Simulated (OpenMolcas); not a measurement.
Run report: Cu³⁺, multiconfigurational calculation

System: Cu³⁺, among 6 point charges of −2 e at 1.86 Å, octahedron (Oh), whose field is part of the energies.
Method: state-averaged SS-CASPT2, IPEA shift 0.25, imaginary shift 0.1 hartree, closed shells 3s 3p correlated, active space 8 electrons in the shell 3d, basis ANO-RCC-VDZP, DKH2 scalar Hamiltonian, spin-orbit coupling by RASSI with atomic mean-field integrals (OpenMolcas).

## The input
```
&GATEWAY
Coord
1

Cu 0.0 0.0 0.0
Basis=ANO-RCC-VDZP
Group=XYZ
NoMove
AngMom=0.0 0.0 0.0
AMFI
XField
3 Angstrom 0
1.860000 0.000000 0.000000 -2.000000
0.000000 1.860000 0.000000 -2.000000
0.000000 0.000000 1.860000 -2.000000
&SEWARD
&RASSCF
FileOrb=start.orb
Symmetry=1
Spin=3
nActEl=8 0 0
Inactive=3 6
Ras2=5 0
CIRoot=10 10 1
SDav=10
CIMx=300
Iter=120 100
PrWF=0.3
OrbListing=Nothing
MaxOrb=0
>>> COPY $Project.JobIph JOB001
&RASSCF
FileOrb=start.orb
Symmetry=1
Spin=1
nActEl=8 0 0
Inactive=3 6
Ras2=5 0
CIRoot=15 15 1
SDav=15
CIMx=300
Iter=120 100
PrWF=0.3
OrbListing=Nothing
MaxOrb=0
>>> COPY $Project.JobIph JOB002
&RASSI
NrOfJobIphs=2 10 15
1 2 3 4 5 6 7 8 9 10
1 2 3 4 5 6 7 8 9 10 11 12 13 14 15
IphNames
JOB001
JOB002
EJob
SpinOrbit
DIPRint=1.0
SOCoupling=1000.0
Subsets=2
Property=9
'ANGMOM' 1 'ANGMOM' 2 'ANGMOM' 3 'MLTPL  1' 1 'MLTPL  1' 2 'MLTPL  1' 3
'AMFI' 1 'AMFI' 2 'AMFI' 3
SOProperty=3
'ANGMOM' 1 'ANGMOM' 2 'ANGMOM' 3
>>> COPY JOB001 $Project.JobIph
&CASPT2
Multistate=10 1 2 3 4 5 6 7 8 9 10
NoMult
Frozen=2 3
IPEA=0.25
Imaginary=0.1
MaxIter=60
WThr=0.0 0.3 0.05
PrWF=0.5
NoMix
>>> COPY JOB002 $Project.JobIph
&CASPT2
Multistate=15 1 2 3 4 5 6 7 8 9 10 11 12 13 14 15
NoMult
Frozen=2 3
IPEA=0.25
Imaginary=0.1
MaxIter=60
WThr=0.0 0.3 0.05
PrWF=0.5
NoMix
```

The file start.orb holds starting orbitals from an earlier step. A driver script formed the levels outside the program, from RASSI's spin-orbit matrix and the CASPT2 energies (for multi-state variants, the effective Hamiltonian), averaged over the components of each term or state. The log and the time are those of the CASPT2 step.

Launched with:
```bash
OMP_NUM_THREADS=1 MOLCAS_MEM=1689 MOLCAS_PROJECT=a pymolcas a.inp > a.log  # once for each step of the input, in one work folder
```

## Output (extracts)
```
--- CASPT2 ---
Orbital specifications:
      -----------------------

      Symmetry species                           1   2
                                                ag  au
      Frozen orbitals                            2   3
      Inactive orbitals                          1   3
      Active orbitals                            5   0
      Secondary orbitals                         7  13
      Deleted orbitals                           0   0
      Number of basis functions                 15  19
Type of calculation                        SS-CASPT2
      Fock operator                              state-specific
      IPEA shift                                 0.25
      Real shift                                 0.00
      Imaginary shift                            0.10
      The input orbitals will be transformed to quasi-canonical
Reference energy:       -1661.1812590128
      E2 (Non-variational):      -0.4194527684
      Shift correction:          -0.0000795489
      E2 (Variational):          -0.4195323173
      Total energy:           -1661.6007913301
      Residual norm:              0.0000006624
      Reference weight:           0.94960
      Contributions to the CASPT2 correlation energy
      Active & Virtual Only:         -0.2039617403
      One Inactive Excited:          -0.1662499907
      Two Inactive Excited:          -0.0492410374
Reference energy:       -1661.1636934527
      E2 (Non-variational):      -0.4177597165
      Shift correction:          -0.0000790592
      E2 (Variational):          -0.4178387757
      Total energy:           -1661.5815322284
      Residual norm:              0.0000001449
      Reference weight:           0.94986
      Contributions to the CASPT2 correlation energy
      Active & Virtual Only:         -0.2025945770
      One Inactive Excited:          -0.1658963652
      Two Inactive Excited:          -0.0492687743
::    CASPT2 Root  1     Total energy:  -1661.60079133
::    CASPT2 Root  2     Total energy:  -1661.58153223
::    CASPT2 Root  3     Total energy:  -1661.58193045
::    CASPT2 Root  4     Total energy:  -1661.58174295
::    CASPT2 Root  5     Total energy:  -1661.56626498
::    CASPT2 Root  6     Total energy:  -1661.56792182
::    CASPT2 Root  7     Total energy:  -1661.56615322
::    CASPT2 Root  8     Total energy:  -1661.49011642
::    CASPT2 Root  9     Total energy:  -1661.49093037
::    CASPT2 Root 10     Total energy:  -1661.49012267
--- CASPT2 ---
Orbital specifications:
      -----------------------

      Symmetry species                           1   2
                                                ag  au
      Frozen orbitals                            2   3
      Inactive orbitals                          1   3
      Active orbitals                            5   0
      Secondary orbitals                         7  13
      Deleted orbitals                           0   0
      Number of basis functions                 15  19
Type of calculation                        SS-CASPT2
      Fock operator                              state-specific
      IPEA shift                                 0.25
      Real shift                                 0.00
      Imaginary shift                            0.10
      The input orbitals will be transformed to quasi-canonical
Reference energy:       -1661.0872688218
      E2 (Non-variational):      -0.4339108850
      Shift correction:          -0.0000911059
      E2 (Variational):          -0.4340019909
      Total energy:           -1661.5212708127
      Residual norm:              0.0000001180
      Reference weight:           0.94706
      Contributions to the CASPT2 correlation energy
      Active & Virtual Only:         -0.2092101893
      One Inactive Excited:          -0.1680486123
      Two Inactive Excited:          -0.0566520835
Reference energy:       -1661.0872688218
      E2 (Non-variational):      -0.4338850729
      Shift correction:          -0.0000910105
      E2 (Variational):          -0.4339760834
      Total energy:           -1661.5212449052
      Residual norm:              0.0000001156
      Reference weight:           0.94707
      Contributions to the CASPT2 correlation energy
      Active & Virtual Only:         -0.2091931889
      One Inactive Excited:          -0.1680397921
      Two Inactive Excited:          -0.0566520920
::    CASPT2 Root  1     Total energy:  -1661.52127081
::    CASPT2 Root  2     Total energy:  -1661.52124491
::    CASPT2 Root  3     Total energy:  -1661.50856638
::    CASPT2 Root  4     Total energy:  -1661.50855466
::    CASPT2 Root  5     Total energy:  -1661.50784195
::    CASPT2 Root  6     Total energy:  -1661.46839335
::    CASPT2 Root  7     Total energy:  -1661.45975478
::    CASPT2 Root  8     Total energy:  -1661.45985806
::    CASPT2 Root  9     Total energy:  -1661.45947658
::    CASPT2 Root 10     Total energy:  -1661.45319738
::    CASPT2 Root 11     Total energy:  -1661.45318879
::    CASPT2 Root 12     Total energy:  -1661.45040035
::    CASPT2 Root 13     Total energy:  -1661.45049879
::    CASPT2 Root 14     Total energy:  -1661.45038667
::    CASPT2 Root 15     Total energy:  -1661.30156059
```

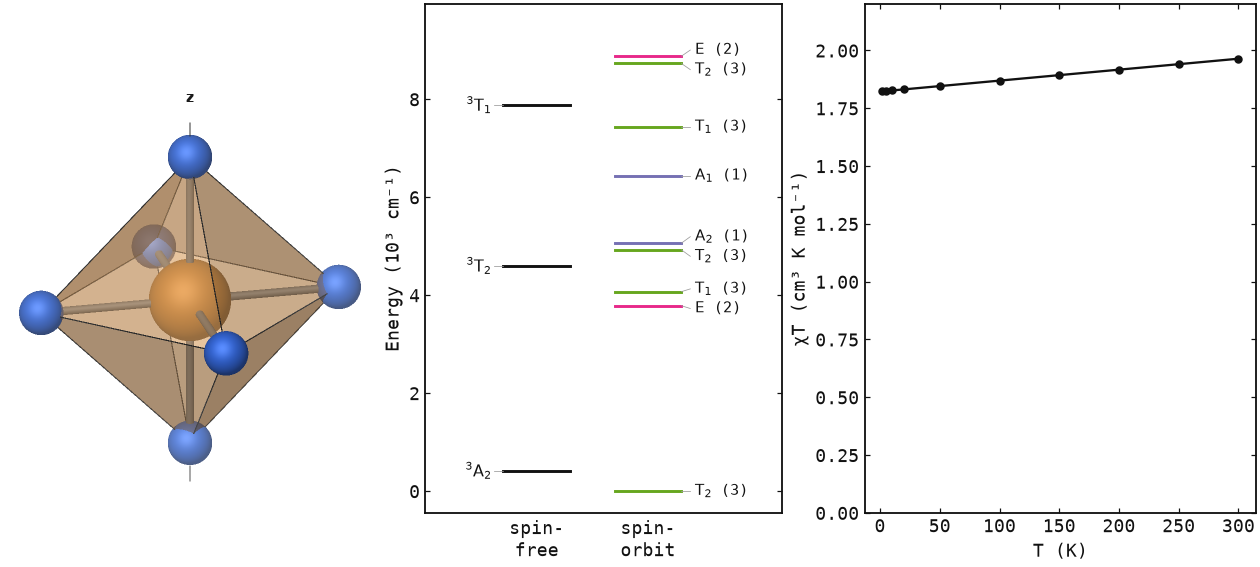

Fig. 1: Cu³⁺ (3d⁸) among 6 point charges of −2 e at 1.86 Å, arranged as: octahedron (Oh), with its levels and susceptibility. Labels give the representation in O, Td, D4 or D3 as the site allows (double group for half-integer spin) where it could be assigned and, in brackets, the degeneracy; spin-free states, where drawn, share the zero of the spin-orbit levels. Powder susceptibility by Van Vleck's formula. The ground level is T₂, 3-fold degenerate, 100 % from states of spin multiplicity 3. The next level lies at 3,780 cm⁻¹ (E). The lowest spin-free state is ³A₂, from the free-ion F term; of the same spin there follow at 4,180 cm⁻¹ (³T₂) and 7,460 cm⁻¹ (³T₁) above it. χT is 1.82 cm³ K mol⁻¹ at 2 K and 1.96 at 300 K, an effective moment of 3.96 μB.

## Summary

| quantity | value |
| --- | --- |
| outcome | converged; degenerate states are split by up to 388 cm⁻¹ |
| energy of the lowest spin-free term | −1661.60079 hartree |
| energy of the lowest spin-orbit level | −1661.60268 hartree |
| CASPT2 correlation energy | −0.4195 hartree |
| largest spread among components of a term | 388.2 cm⁻¹ |
| lowest reference weight | 0.943 |
| hardware | 1 thread of Arm Neoverse V2, 24 GiB of memory available, shared host |
| wall time | 1.5 s |

## Notes

The components of ³T1, which symmetry makes degenerate, are split by 388 cm⁻¹ in CASPT2, and those of 4 more by over 50 cm⁻¹. This is an artefact; the levels of such states rest on averages and are uncertain by about as much. Caveats: point charges lack covalency, field too small at true ligand charges.
